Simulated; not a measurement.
**Si (I4/mmm): test of the smearing width, by script**

Wanted for Si (I4/mmm): a test of the smearing width.

All numbers are computed with an electronic-structure code through its Python package. Level of theory: DFT PBE, plane waves, PAW.

## 1. The structure

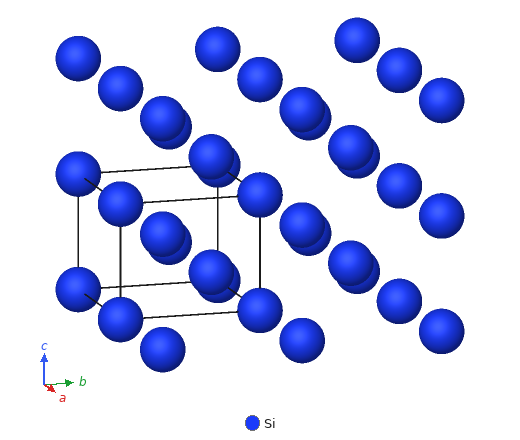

The structure that the script starts from, seen slightly off an axis (silicon blue). 2×2×2 cells are drawn. The cell is the conventional one. Atoms on cell faces are repeated.

The script holds or builds the structure itself.

## 2. Script

The input, smear_si.py:

```python
"""Smearing width test for Si."""

from dataclasses import dataclass

import dft as az
import numpy as np
from tabulate import tabulate


@dataclass(frozen=True)
class Settings:
    functional: str = "pbe"
    cutoff_ev: int = 420
    mesh: tuple[int, ...] = (13, 13, 13)


opts = Settings()

vectors = np.array([
    [-1.62691, 1.62691, 1.32033],
    [1.62691, -1.62691, 1.32033],
    [1.62691, 1.62691, -1.32033],
])
crystal = az.Lattice.of(vectors).atom("Si", [0.0, 0.0, 0.0])

base = (
    crystal.calculation()
    .functional(opts.functional)
    .basis(opts.cutoff_ev)
    .kpoints(mesh=opts.mesh)
)

rows = []
for value in [0.25, 0.15, 0.1, 0.05, 0.025]:
    rep = base.occupations("fermi_dirac", width=value).run().report
    rows.append((value, rep["free_energy_ev"] / len(rep["lattice"]["sites"]), rep["n_iterations"], rep["n_kpoints"]))

print(tabulate(rows, headers=["width (eV)", "F/atom (eV)", "iterations", "k-points"], floatfmt=".4f", tablefmt="grid"))

# differences from the last row
for row in rows[:-1]:
    shift = 1000 * (row[1] - rows[-1][1])
    print(f"{row[0]}: {shift:+.2f} meV/atom" + ("  (within 1 meV)" if abs(shift) < 1 else ""))
```

## 3. What the engine is handed

The engine receives this input (first run):

```yaml
crystal:
  lattice:
    - [-1.62691, 1.62691, 1.32033]
    - [1.62691, -1.62691, 1.32033]
    - [1.62691, 1.62691, -1.32033]
  atoms:
    - { symbol: Si, position: [0.0, 0.0, 0.0] }
basis:
  ecutwfc: 420.0
kpoints:
  mp_grid:
    grid: [13, 13, 13]
hamiltonian:
  xc: pbe
scf:
  occupations:
    method: fermi_dirac
    width: 0.25
```

## 4. The run

Started as:

```bash
$ python smear_si.py
```

Standard output:

```text
+--------------+---------------+--------------+------------+
|   width (eV) |   F/atom (eV) |   iterations |   k-points |
+==============+===============+==============+============+
|       0.2500 |     -635.3603 |            6 |        196 |
+--------------+---------------+--------------+------------+
|       0.1500 |     -635.3310 |            6 |        196 |
+--------------+---------------+--------------+------------+
|       0.1000 |     -635.3211 |            6 |        196 |
+--------------+---------------+--------------+------------+
|       0.0500 |     -635.3144 |            6 |        196 |
+--------------+---------------+--------------+------------+
|       0.0250 |     -635.3125 |            6 |        196 |
+--------------+---------------+--------------+------------+
0.25: -47.88 meV/atom
0.15: -18.58 meV/atom
0.1: -8.59 meV/atom
0.05: -1.97 meV/atom
```

Run time: 2.6 s. Hardware: 1 thread of AMD EPYC 9R45 (Zen 5), shared host; peak memory 0.37 GiB.

## 5. What changed from run to run

The engine's inputs for some of the other runs:

Run 2, against run 1:

```diff
@@ -18 +18 @@
-    width: 0.25
+    width: 0.15
```

Run 4, against run 1:

```diff
@@ -18 +18 @@
-    width: 0.25
+    width: 0.05
```

Run 5, against run 1:

```diff
@@ -18 +18 @@
-    width: 0.25
+    width: 0.025
```

## 6. The runs side by side

The 5 runs, in the order started:

| run | width (eV) | energy from run 5 (meV/atom) | the same at zero width (meV/atom) | SCF cycles | CPU time (s) |
| --- | --- | --- | --- | --- | --- |
| 1 | 0.25 | -47.88 | -4.33 | 6 | 0.44 |
| 2 | 0.15 | -18.58 | -1.96 | 6 | 0.4 |
| 3 | 0.1 | -8.59 | -0.99 | 6 | 0.4 |
| 4 | 0.05 | -1.97 | -0.29 | 6 | 0.42 |
| 5 | 0.025 | 0.00 | 0.00 | 6 | 0.44 |

Energies are free energies F = E - TS of the smeared occupations. 

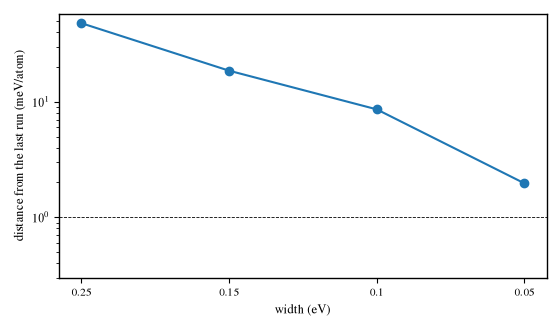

How far each run lies from the last one; the dashed line marks 1 meV/atom.

## 7. Results

```
                              quantity           value
                         runs compared               5
       last run but one, from the last  -1.97 meV/atom
within 5 meV/atom of the last run from            0.05
```

What this shows: Going from 0.025 to 0.25 eV changes F by -47.9 meV an atom. With this scheme F falls roughly as the square of the width; the report's estimate for zero width (energy_sigma0_ev) moves by only -4.3 meV. Caveats:
- The mesh is modest for a metal, so energies can be off by several to tens of meV an atom and pressures by half a GPa or more; differences at equal mesh fare better.
- The smearing is wide enough that free energy and stress hold a thermal part of the electrons.
- The narrowest width needs the finest mesh, so the last row is no converged reference.
- This isn't the structure that Si takes at ambient conditions. Whether this is the phase that is stable at ambient conditions was not tested.
